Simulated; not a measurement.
# AlRu: a test of stability by relaxation, part 2 of 2

Aim: for AlRu, break the symmetry and see whether a relaxation comes back.

DFT PBEsol, scalar-relativistic, plane waves, PAW.

## Step 5: Relaxing from there

File input.yaml:

```yaml
crystal:
  lattice:
    - [-2.9764078229, 0.0, -2.9764078229]
    - [0.0, -2.9764078229, -2.9764078229]
    - [-2.9764078229, -2.9764078229, 0.0]
  atoms:
    - { symbol: Al, position: [0.0238014736, 0.0512216548, -0.0221732343] }
    - { symbol: Al, position: [0.4684430936, 0.4666322074, 0.4215254013] }
    - { symbol: Ru, position: [0.3013493919, 0.2591826572, 0.3288204261] }
    - { symbol: Ru, position: [0.7064060409, 0.7229634806, 0.7718274069] }
basis:
  ecutwfc: 420
kpoints:
  mp_grid: { grid: [10, 10, 10] }
hamiltonian:
  xc: pbesol
scf:
  occupations: { method: gaussian, width: 0.15 }
output:
  forces: true
  stress: true
  eigenvalues: true
relax:
  adjacent_minimum: "off"
  f_tol: 0.01
  max_steps: 80
  cell: { stress_tol: 0.1 }
```

Started as:

```bash
$ dft run input.yaml --threads 1 --pin off --max-ram 2560MiB --backend cpu --events-out ev --progress --plain --runs-dir out
```

Output:

```text
Warning: RAYON_NUM_THREADS=1 ignored (pool sized by the plan → 1); use --threads N
Engine: dft, aarch64-unknown-linux-gnu
Pseudopotentials: kind: paw
Pseudopotential: Al, paw, valence charge 3, recommended cutoff 420 eV (normal), Al.paw
Pseudopotential: Ru, paw, valence charge 16, recommended cutoff 420 eV (normal), Ru.paw
Functional definition: PBEsol
  exchange = pbesol_x
  correlation = pbesol_c
Crystal: 4 atoms, lattice volume = 52.736 Å³
Basis set: ecut = 420 eV, 965 PW (Γ), exchange–correlation on 60×60×60 points (8 copies of the dense FFT grid, shifted against one another)
Bands: 23, of which v1, the nominal top of the filled ones, is band 19 counted from 1 (18 counted from 0)
Symmetry: 1 space group operations
Space group: P1 (ITA 1), of the structure as read, at distance tolerance 3.8e-5 Å
k-points: 504 of 1000 (time reversal used)
Non-local potential: Al, projectors of the file, l = 0: 2, l = 1: 2, l = 2: 1
Non-local potential: Ru, projectors of the file, l = 0: 3, l = 1: 2, l = 2: 2, l = 3: 1
PAW form: soft (Blöchl's): semilocal exchange-correlation on the pseudo side does not see the compensation charge
PAW frozen core: Al, regenerated for the run's functional, and the local potential with it (the file was generated under x = pbe(κ = 0.804, μ = 0.2195149727645171), c = pbe(β = 0.06672455060314922))
PAW frozen core: Ru, regenerated for the run's functional, and the local potential with it (the file was generated under x = pbe(κ = 0.804, μ = 0.2195149727645171), c = pbe(β = 0.06672455060314922))
PAW one-centre angular grid: Al, 110 points (default); XC on 64 Gauss nodes
PAW one-centre angular grid: Ru, 590 points (default); XC on 64 Gauss nodes
Initial density: superposition of atomic densities (neutral atoms: chi_scale 0, normalization atom), corrected by the library's trained network
Initial wavefunctions: pseudopotential atomic-orbital guess
Functional: x = pbesol(κ = 0.804, μ = 0.12345679012345678), c = pbesol(β = 0.046)
SCF iter   1: F=—  HF=-12674.235411 eV  |F-HF|=—  |Δ(HF+E_count)|=         —  Δρ=2.34e-2  dr2=4.83e-1  ethr=1.77e-3  ⟨swp⟩=5.4  Hψ=53306  notcnv=0
preconditioner: auto → Kerker (q_TF=auto, 2.583 Å⁻¹)  [metal: Δε(μ)=0.003 eV  Ē_g=6.052 eV  σ=0.150 eV  W_gap=0.01  n_scr=14 (ndim 8)  ℏωp=24.0 eV  f_vac=0.000  D(μ)=2.94/eV (n_scr^D=26)]
SCF iter   2: F=—  HF=-12674.185972 eV  |F-HF|=—  |Δ(HF+E_count)|=   4.94e-2  Δρ=1.03e-2  dr2=1.02e-1  ethr=1.27e-3  ⟨swp⟩=1.0  Hψ=15625  notcnv=0
SCF iter   3: F=—  HF=-12674.168324 eV  |F-HF|=—  |Δ(HF+E_count)|=   1.76e-2  Δρ=1.73e-3  dr2=1.97e-3  ethr=2.68e-4  ⟨swp⟩=1.4  Hψ=12607  notcnv=0
SCF iter   4: F=—  HF=-12674.167873 eV  |F-HF|=—  |Δ(HF+E_count)|=   4.52e-4  Δρ=3.62e-4  dr2=6.17e-5  ethr=5.18e-6  ⟨swp⟩=2.4  Hψ=20044  notcnv=0
SCF iter   5: F=—  HF=-12674.167850 eV  |F-HF|=—  |Δ(HF+E_count)|=   2.24e-5  Δρ=1.12e-4  dr2=7.66e-6  ethr=1.62e-7  ⟨swp⟩=2.2  Hψ=19420  notcnv=0
SCF iter   6: F=—  HF=-12674.167848 eV  |F-HF|=—  |Δ(HF+E_count)|=   2.12e-6  Δρ=2.53e-5  dr2=2.81e-7  ethr=2.01e-8  ⟨swp⟩=2.5  Hψ=18996  notcnv=0
SCF iter   7: F=-12674.167848 eV  HF=-12674.167848 eV  |F-HF|=3.18e-8  |Δ(HF+E_count)|=   6.24e-8  Δρ=8.73e-6  dr2=4.65e-8  ethr=2.63e-10  ⟨swp⟩=5.1  Hψ=51268  notcnv=0
SCF 1 converged in 7 iterations: F = -12674.167848 eV  dr2 = 4.65e-8
relax step   1: F+E_penalty+E_count = -12674.16784814 eV  Δ(F+E_penalty+E_count) = +0.000e0 eV  max|allowed force component| = 2.216e1 eV/Å  Δτ_max = 0.0000 Å  P = +70.112 GPa  Ω = 52.736 Å³  (7 SCF iters, dr2 threshold 1.00e-7 eV, accepted)
Crystal: 4 atoms, lattice volume = 53.770 Å³
Basis set: ecut = 420 eV, 1057 PW (Γ), exchange–correlation on 60×60×60 points (8 copies of the dense FFT grid, shifted against one another)
Initial density: handed on by an earlier stage of this run
Initial wavefunctions: those handed on with the density
SCF iter   1: F=—  HF=-12682.210030 eV  |F-HF|=—  |Δ(HF+E_count)|=         —  Δρ=4.81e-2  dr2=1.72e0  ethr=3.10e-3  ⟨swp⟩=5.2  Hψ=48779  notcnv=0
preconditioner: auto → Kerker (q_TF=auto, 2.575 Å⁻¹)  [metal: Δε(μ)=0.002 eV  Ē_g=5.860 eV  σ=0.150 eV  W_gap=0.01  n_scr=14 (ndim 8)  ℏωp=23.8 eV  f_vac=0.000  D(μ)=2.66/eV (n_scr^D=26)]
SCF iter   2: F=—  HF=-12681.980702 eV  |F-HF|=—  |Δ(HF+E_count)|=   2.29e-1  Δρ=2.33e-2  dr2=4.25e-1  ethr=3.10e-3  ⟨swp⟩=2.0  Hψ=17351  notcnv=0  defer=30
SCF iter   3: F=—  HF=-12681.895247 eV  |F-HF|=—  |Δ(HF+E_count)|=   8.55e-2  Δρ=3.29e-3  dr2=7.59e-3  ethr=1.12e-3  ⟨swp⟩=2.3  Hψ=17544  notcnv=0  defer=30
SCF iter   4: F=—  HF=-12681.893310 eV  |F-HF|=—  |Δ(HF+E_count)|=   1.94e-3  Δρ=6.18e-4  dr2=2.32e-4  ethr=2.00e-5  ⟨swp⟩=2.3  Hψ=18318  notcnv=0  defer=30
SCF iter   5: F=—  HF=-12681.893228 eV  |F-HF|=—  |Δ(HF+E_count)|=   8.16e-5  Δρ=1.83e-4  dr2=1.87e-5  ethr=6.10e-7  ⟨swp⟩=2.0  Hψ=19908  notcnv=0  defer=30
SCF iter   6: F=—  HF=-12681.893224 eV  |F-HF|=—  |Δ(HF+E_count)|=   3.96e-6  Δρ=4.35e-5  dr2=1.06e-6  ethr=4.92e-8  ⟨swp⟩=2.1  Hψ=16786  notcnv=0  defer=30
SCF iter   7: F=-12681.893224 eV  HF=-12681.893224 eV  |F-HF|=3.51e-8  |Δ(HF+E_count)|=   2.28e-7  Δρ=1.28e-5  dr2=6.95e-8  ethr=1.05e-9  ⟨swp⟩=5.4  Hψ=51882  notcnv=0
SCF 2 converged in 7 iterations: F = -12681.893224 eV  dr2 = 6.95e-8
relax step   2: F+E_penalty+E_count = -12681.89322384 eV  Δ(F+E_penalty+E_count) = -7.725e0 eV  max|allowed force component| = 6.395e0 eV/Å  Δτ_max = 0.1971 Å  P = +18.392 GPa  Ω = 53.770 Å³  energy of the carried Pulay correction = -5.165e-4 eV  (7 SCF iters, dr2 threshold 4.00e-7 eV, accepted)
Crystal: 4 atoms, lattice volume = 51.993 Å³
Basis set: ecut = 420 eV, 981 PW (Γ), exchange–correlation on 60×60×60 points (8 copies of the dense FFT grid, shifted against one another)
iter 1 solved again at ethr=1.20e-3 eV; its pass at ethr=3.10e-3 eV (dr2=4.58e-1 eV) is discarded
SCF iter   1: F=—  HF=-12684.185814 eV  |F-HF|=—  |Δ(HF+E_count)|=         —  Δρ=3.26e-2  dr2=4.58e-1  ethr=1.20e-3  ⟨swp⟩=1.0  Hψ=64836  notcnv=0
preconditioner: auto → Kerker (q_TF=auto, 2.589 Å⁻¹)  [metal: Δε(μ)=0.001 eV  Ē_g=6.113 eV  σ=0.150 eV  W_gap=0.00  n_scr=14 (ndim 8)  ℏωp=24.2 eV  f_vac=0.000  D(μ)=3.14/eV (n_scr^D=26)]
SCF iter   2: F=—  HF=-12684.111469 eV  |F-HF|=—  |Δ(HF+E_count)|=   7.43e-2  Δρ=1.74e-2  dr2=1.41e-1  ethr=1.20e-3  ⟨swp⟩=1.0  Hψ=11620  notcnv=0
SCF iter   3: F=—  HF=-12684.074928 eV  |F-HF|=—  |Δ(HF+E_count)|=   3.65e-2  Δρ=2.38e-3  dr2=3.68e-3  ethr=3.71e-4  ⟨swp⟩=2.1  Hψ=16517  notcnv=0
SCF iter   4: F=—  HF=-12684.073723 eV  |F-HF|=—  |Δ(HF+E_count)|=   1.20e-3  Δρ=4.16e-4  dr2=7.98e-5  ethr=9.68e-6  ⟨swp⟩=2.1  Hψ=17244  notcnv=0
SCF iter   5: F=—  HF=-12684.073695 eV  |F-HF|=—  |Δ(HF+E_count)|=   2.84e-5  Δρ=8.29e-5  dr2=2.82e-6  ethr=2.10e-7  ⟨swp⟩=2.1  Hψ=20074  notcnv=0
SCF iter   6: F=-12684.073694 eV  HF=-12684.073694 eV  |F-HF|=1.35e-7  |Δ(HF+E_count)|=   7.18e-7  Δρ=1.98e-5  dr2=2.17e-7  ethr=1.05e-9  ⟨swp⟩=6.0  Hψ=52441  notcnv=0
SCF 3 converged in 6 iterations: F = -12684.073694 eV  dr2 = 2.17e-7
relax step   3: F+E_penalty+E_count = -12684.07369395 eV  Δ(F+E_penalty+E_count) = -2.180e0 eV  max|allowed force component| = 2.242e0 eV/Å  Δτ_max = 0.2000 Å  P = +8.226 GPa  Ω = 51.993 Å³  energy of the carried Pulay correction = +3.771e-4 eV  (6 SCF iters, dr2 threshold 4.00e-7 eV, accepted)
[... 11 lines left out ...]
relax step   4: F+E_penalty+E_count = -12684.62422801 eV  Δ(F+E_penalty+E_count) = -5.505e-1 eV  max|allowed force component| = 3.895e-2 eV/Å  Δτ_max = 0.1722 Å  P = -1.534 GPa  Ω = 53.119 Å³  energy of the carried Pulay correction = -1.925e-4 eV  (6 SCF iters, dr2 threshold 4.00e-7 eV, accepted)
[... 12 lines left out ...]
relax step   5: F+E_penalty+E_count = -12684.62662183 eV  Δ(F+E_penalty+E_count) = -2.394e-3 eV  max|allowed force component| = 2.024e-3 eV/Å  Δτ_max = 0.0040 Å  P = +0.067 GPa  Ω = 52.726 Å³  energy of the carried Pulay correction = +4.984e-6 eV  (6 SCF iters, dr2 threshold 4.00e-7 eV, accepted)
[... 13 lines left out ...]
relax step   6: F+E_penalty+E_count = -12684.62664689 eV  Δ(F+E_penalty+E_count) = -2.506e-5 eV  max|allowed force component| = 1.020e-4 eV/Å  Δτ_max = 0.0002 Å  P = +0.001 GPa  Ω = 52.742 Å³  energy of the carried Pulay correction = -2.959e-6 eV  (6 SCF iters, dr2 threshold 1.28e-7 eV, accepted)
Initial wavefunctions: pseudopotential atomic-orbital guess (no wavefunctions were taken with the density)
iter 1 solved again at ethr=5.26e-8 eV; its pass at ethr=3.10e-3 eV (dr2=2.00e-5 eV) is discarded
SCF iter   1: F=—  HF=-12684.626602 eV  |F-HF|=—  |Δ(HF+E_count)|=         —  Δρ=3.82e-7  dr2=1.89e-11  ethr=5.26e-8  ⟨swp⟩=3.0  Hψ=80039  notcnv=0
eigensolver tolerance schedule: the retry pair's looser diagonalisation over-reported the residual by 1058670.08 of it (diagonalisation noise at an unbounded share of the residual, at the tolerance the schedule requests for it); recorded, not acted on — ethr = c·dr2/N_el stays at c = 1.0e-1
preconditioner: auto → Kerker (q_TF=auto, 2.583 Å⁻¹)  [metal: Δε(μ)=0.015 eV  Ē_g=6.026 eV  σ=0.150 eV  W_gap=0.05  n_scr=14 (ndim 8)  ℏωp=24.0 eV  f_vac=0.000  D(μ)=3.32/eV (n_scr^D=26)]
SCF iter   2: F=—  HF=-12684.626647 eV  |F-HF|=—  |Δ(HF+E_count)|=   4.49e-5  Δρ=1.68e-7  dr2=3.80e-12  ethr=1.00e-12  ⟨swp⟩=3.0  Hψ=28495  notcnv=0
iter 3 did not close the SCF: its close was put off for the readings that it lacked (scf_convergence_deferred on its scf_iter line)
SCF iter   3: F=-12684.626647 eV  HF=-12684.626647 eV  |F-HF|=0.00e0  |Δ(HF+E_count)|=    0.00e0  Δρ=1.19e-7  dr2=2.00e-12  ethr=1.00e-12  ⟨swp⟩=1.0  Hψ=11592  notcnv=0
iter 4 did not close the SCF: its close was put off for the readings that it lacked (scf_convergence_deferred on its scf_iter line)
SCF iter   4: F=-12684.626647 eV  HF=-12684.626647 eV  |F-HF|=1.82e-12  |Δ(HF+E_count)|=  1.82e-12  Δρ=4.68e-8  dr2=3.64e-13  ethr=1.00e-12  ⟨swp⟩=1.0  Hψ=11592  notcnv=0
iter 5 did not close the SCF: its close was put off for the readings that it lacked (scf_convergence_deferred on its scf_iter line)
SCF iter   5: F=-12684.626647 eV  HF=-12684.626647 eV  |F-HF|=3.64e-12  |Δ(HF+E_count)|=  1.82e-12  Δρ=2.00e-8  dr2=6.12e-14  ethr=1.00e-12  ⟨swp⟩=1.0  Hψ=11592  notcnv=0
iter 6 did not close the SCF: its close was put off for the readings that it lacked (scf_convergence_deferred on its scf_iter line)
SCF iter   6: F=-12684.626647 eV  HF=-12684.626647 eV  |F-HF|=1.82e-12  |Δ(HF+E_count)|=  3.64e-12  Δρ=1.21e-8  dr2=2.21e-14  ethr=1.00e-12  ⟨swp⟩=1.0  Hψ=11592  notcnv=0
SCF iter   7: F=-12684.626647 eV  HF=-12684.626647 eV  |F-HF|=0.00e0  |Δ(HF+E_count)|=    0.00e0  Δρ=7.85e-9  dr2=8.58e-15  ethr=1.00e-12  ⟨swp⟩=1.9  Hψ=26152  notcnv=0
SCF 7 converged in 7 iterations: F = -12684.626647 eV  dr2 = 8.58e-15
relax step   7: F+E_penalty+E_count = -12684.62664689 eV  Δ(F+E_penalty+E_count) = +0.000e0 eV  max|allowed force component| = 1.020e-4 eV/Å  Δτ_max = 0.0000 Å  P = -0.028 GPa  Ω = 52.742 Å³  stress off target by 3.05e-2 GPa  SCF on the basis re-selected at this cell (its energy is not comparable with the rows above)  (7 SCF iters)
basis re-selected at this cell: Δ(F+E_penalty+E_count) = +0.000e0 eV, ΔP = -0.029 GPa vs the last step (what re-selecting the basis moved, of the pressure what is left beyond the Pulay correction that the steps carried, after the strain that the cell walked since its last selection, with what the two solves' SCF thresholds leave and, on support functions, any second-order correction that the steps lacked; it is no measure of the basis error at this ecutwfc). This SCF's stress stands 3.05e-2 GPa from its target on what of the cell is left free (relax.cell.stress_tol is 1.00e-1 GPa) and its largest allowed force component is 1.02e-4 eV/Å (relax.f_tol is 1.00e-2 eV/Å): within both
SCF converged after 7 iterations
Free energy (F): -12684.626647 eV
Harris-Foulkes:  -12684.626647 eV  (|F-HF|=0.00e0)
Internal energy: -12684.589291 eV  (E = F + TS)
E sigma→0 (E₀):  -12684.607969 eV
Entropy (-TS):   -0.037356 eV (-9.339 meV/atom)
Fermi energy:    16.298612 eV
--- Per-component energies (eV) ---
  E_band       = -233.296618
  E_kinetic    = 1087.723466
  E_local      = -3569.204923  (includes V_loc(G=0)·N_el)
  E_nonlocal   = 713.314523
  E_hartree    = 1265.792200
  E_xc         = -462.045263
  E_vxc        = -541.258141  (∫ρ·V_xc dr)
  E_paw        = -7710.851004  (= ΣΔE_a)
  E_vpaw       = -455.455561  (= ΣTr[D̂ρ^β])
  E_aug_tail   = -0.000384  (compensation charges beyond the density's cutoff)
  E_ewald      = -4009.862777
  E_core_change = 0.544870  (= ΣΔE_core)
  E_smearing   = -0.037356  (= −TS)
  E_closure    = -0.000000  (closes the sum)
  Σ components = -12684.626647   (vs F -12684.626647, Δ=0.00e0)
--- Forces (eV/Å), atoms counted from 1 ---
  atom   1  Al    -0.00004210     0.00005550    -0.00006052
  atom   2  Al    -0.00000698     0.00005001    -0.00000358
  atom   3  Ru     0.00010195    -0.00003221     0.00006751
  atom   4  Ru    -0.00005287    -0.00007330    -0.00000340
  max |Σ_I F_I| component: 1.66e-9 eV/Å
--- Stress (GPa, compression-positive) ---
       -0.028127       0.002050       0.000040
        0.002050      -0.028129       0.001325
        0.000040       0.001325      -0.028073
  P = ⅓ Tr σ = -0.0281 GPa (-0.281 kbar)
--- Band table (eV; the first three rows and the last of 504) ---
  k-point 0: bands = ["-55.4370", "-55.3871", "-25.5779", "-25.5779", "-25.5779", "-25.4072", "-25.4072", "-25.4072", "6.5272", "11.5737", "11.5737", "11.5738", "12.6150", "12.6150", "16.4846", "16.4847", "16.4847", "17.9533", "17.9533", "18.9772", "20.4228", "20.4229", "20.4231"]
  k-point 1: bands = ["-55.4358", "-55.3883", "-25.5743", "-25.5739", "-25.5739", "-25.4123", "-25.4116", "-25.4116", "6.6729", "11.4826", "11.6665", "11.6666", "12.6692", "12.6692", "16.3249", "16.3816", "16.3817", "17.5745", "17.5745", "19.2534", "19.5845", "20.7315", "20.7316"]
  k-point 2: bands = ["-55.4322", "-55.3918", "-25.5638", "-25.5622", "-25.5622", "-25.4268", "-25.4242", "-25.4242", "7.0998", "11.2407", "11.9377", "11.9378", "12.8274", "12.8274", "15.9091", "16.0772", "16.0772", "16.8113", "16.8114", "17.9255", "20.1077", "21.2433", "21.2434"]
  k-point 503: bands = ["-55.4119", "-55.4119", "-25.5005", "-25.5005", "-25.4944", "-25.4944", "-25.4944", "-25.4944", "9.5360", "9.5361", "13.2834", "13.2835", "13.2835", "13.2835", "14.8980", "14.8981", "14.9643", "14.9643", "14.9644", "14.9644", "21.7422", "21.7422", "21.7422"]
--- Relaxed structure (6 steps of the walk, 6 accepted, 1 SCFs on fresh bases) ---
  F+E_penalty+E_count = -12684.62664689 eV   max|allowed force component| = 1.020e-4 eV/Å   (the final SCF, on the basis selected at the relaxed cell)
  cell:  # Å, volume = 52.7419 Å³
    - [-2.9765180763690755, 3.7006069873676836e-5, -2.9765171652756326]
    - [2.2916310846449575e-5, -2.9765040143925034, -2.9765030755166055]
    - [-2.976496036235726, -2.976496064018181, 1.4965936523993965e-5]
  atoms:
    - { symbol: Al, position: [-1.8384459122861912e-6, 3.544235179143508e-7, 8.236528537068031e-7] }
    - { symbol: Al, position: [0.4999995597661664, 0.5000005883874841, 0.500000432140758] }
    - { symbol: Ru, position: [0.25000231952105584, 0.24999925489023925, 0.2500001709732187] }
    - { symbol: Ru, position: [0.74999995915869, 0.7499998022987588, 0.7499985732331697] }
```

Wall time 7.3 min (1 thread of Arm Neoverse V1, shared host); peak memory 0.81 GiB.

Relaxation path:

```csv
step,energy from step 1 (eV/cell),largest force component (eV/Å),pressure (GPa),volume (Å³)
1,0.0000,22.1616,70.11,52.74
2,-7.7254,6.3952,18.39,53.77
3,-9.9058,2.2419,8.23,51.99
4,-10.4564,0.0390,-1.53,53.12
5,-10.4588,0.0020,0.07,52.73
6,-10.4588,0.0001,0.00,52.74
7,-10.4588,0.0001,-0.03,52.74
```

Step 1 is the start. Step 7 repeats the geometry before it on a plane-wave basis chosen anew for that cell, so its energy need not be comparable with the rows above.

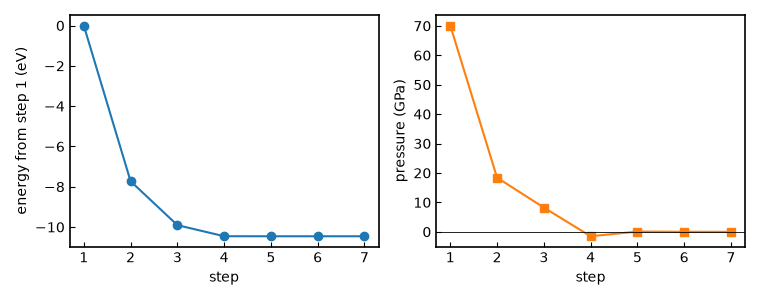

Energy and pressure along the relaxation.

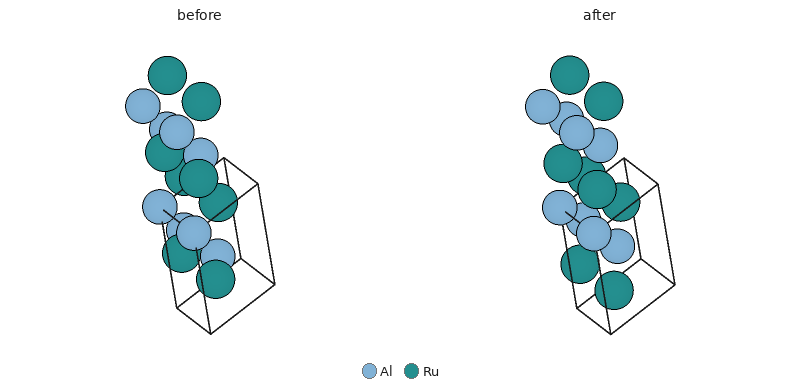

Before and after, at one scale.

|  | before | after | change |
| --- | --- | --- | --- |
| a (Å) | 4.209 | 4.209 | 0.0 % |
| b (Å) | 4.209 | 4.209 | 0.0 % |
| c (Å) | 4.209 | 4.209 | 0.0 % |
| volume (Å³/atom) | 13.18 | 13.19 | 0.0 % |
| shortest distance (Å) | 1.624 | 2.578 | +58.7 % |
| space group (0.01 Å) | P1 | Pm-3m | changed |

## Step 6: What came out

This closing draws on all 2 parts. Changes of volume or cell count from the first structure of part 1.

| quantity | value |
| --- | --- |
| cost of the disturbance | 2614.7 meV/atom |
| end of the relaxation, from the reference | +0.0 meV/atom |
| final space group | Pm-3m (tolerance 0.05 Å; reference Pm-3m) |
| volume change | +0.01 % |

**Reading.** It comes back to the reference (within 1.5 meV/atom), so the structure resists this disturbance. Where forces pass 15 eV/Å atoms stand far too close, the PAW spheres overlap strongly and those numbers are rough.
